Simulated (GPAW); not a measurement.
Two runs on MgO (Fm-3m).

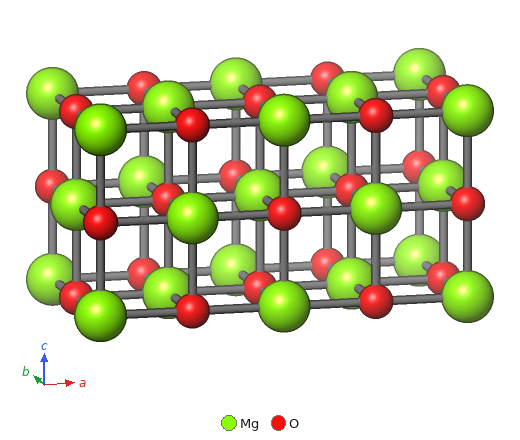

The structure (magnesium green, oxygen red). 2×1×1 conventional cells are drawn. Some periodic images of atoms are drawn too.

Symmetry: Fm-3m, No. 225, cubic system. Conventional cell: a = 4.194 Å, b = 4.194 Å, c = 4.194 Å, α = 90.00°, β = 90.00°, γ = 90.00°. Nearest to Mg lie 6 O at 2.10 Å. Nearest to O lie 6 Mg at 2.10 Å. Farther neighbours and most contacts between anions are not listed.

```xyz
2
Lattice="0.0000 2.0970 2.0970 2.0970 0.0000 2.0970 2.0970 2.0970 0.0000" Properties=species:S:1:pos:R:3 pbc="T T T"
Mg    0.0000    0.0000    0.0000
O     2.0970    2.0970    2.0970
```

The cell and positions are those that the Materials Project relaxed with its own functionals (PBE, PBE+U or r2SCAN), kept fixed.

The first (GPAW, one-shot HSE06 on PBE, PAW, 8×8×8 mesh, static) moved the gap on the mesh from 4.89 eV to 6.64 eV.

**Question.** What gap does the second give (GPAW, G0W0 on PBE, PAW, 8×8×8 mesh, 127 bands, screening to 210 eV, Godby-Needs plasmon pole)?

7.41 eV, that is +0.77 eV from the first. The hybrid holds a fixed share of exchange, while G0W0 computes the screening of this system.

These stock PAW sets were not made for GW.

In the G0W0 run levels were corrected at 1 k point alone, so a gap called «on the mesh» is the least over those, and an edge elsewhere would be missed.

Wall times in the study that this comes from, which may hold more runs than are used here (GPAW, MgO, 2 atoms, cutoff 600 eV), all on 8 MPI ranks of Intel Xeon Platinum 8259CL at 2.50GHz (Skylake/Cascade Lake), shared host:

| run | level | k-mesh | bands | screening cutoff | frequencies | wall time |
| --- | --- | --- | --- | --- | --- | --- |
| SCF | PBE | 10×10×10 | – | – | – | 9 s |
| states at fixed density | PBE | 8×8×8 | 284 | – | – | 8.4 s |
| G0W0 | PBE | 8×8×8 | 127 | 210 eV | plasmon pole | 3.8 min |
| hybrid levels | HSE06 on PBE | 8×8×8 | – | – | – | 6.7 s |

Each time is that of one step. Some steps read the files of earlier runs, which need not all be listed here.

[Paths, hosts, dates, memory and timing lines, banners, echoed tables and standing remarks are left out of the program output.]

[Logs are printed without paths, hosts, clocks, repeated set-up lines and the standing remarks that a program may print on its own settings, such as how far it seeks lower states.]

[Runs of the session that timed out or met a known fault of the program may be left out.]

[Hosts, paths, dates, database ids (printed as entryN), source tags and the programs' standing remarks are cut or masked in the printed files.]
